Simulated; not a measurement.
# H on the F site in ZnF₂: how the atoms around it move

H on the F site in ZnF₂, a crystal with space group P4₂/mnm: charge state −1, in a supercell of 72 atoms whose total spin moment was set to 1 μB. The atoms were relaxed with PBEsol.

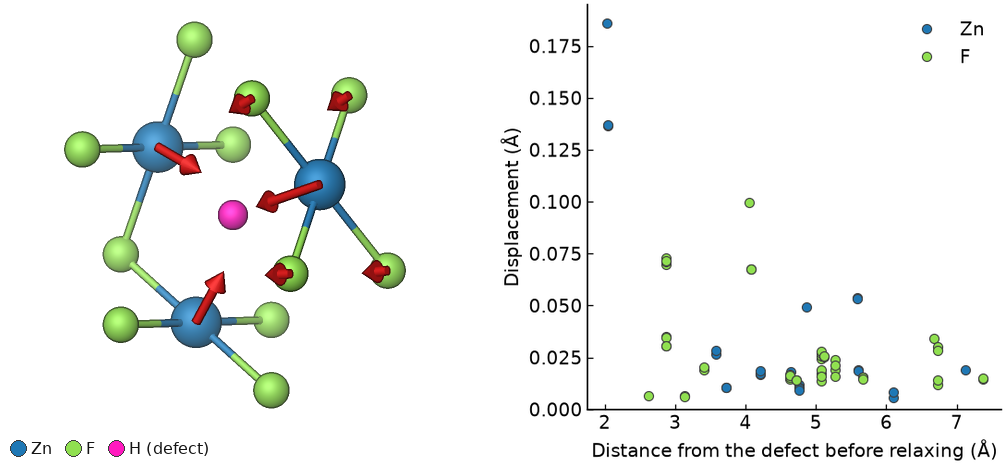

Left: the surroundings of the defect before relaxing, with arrows 8 times as long as the displacements. Right: how far each other atom moves.

The nearest neighbours of the H atom are three Zn. Their distance from it shrinks from 2.04 to 1.88 Å on average. The largest displacement of another atom is 0.19 Å; beyond 4.7 Å, half the shortest distance between a defect and its periodic image, no atom moves by more than 0.06 Å.

Measured cost: 3.3 min on 4 threads of Arm Neoverse V2, shared host (relaxation of atoms, PBEsol, spin-polarised, Zn24HF47, 72 atoms, charge -1, k-mesh 1×1×1, cutoff 420 eV).
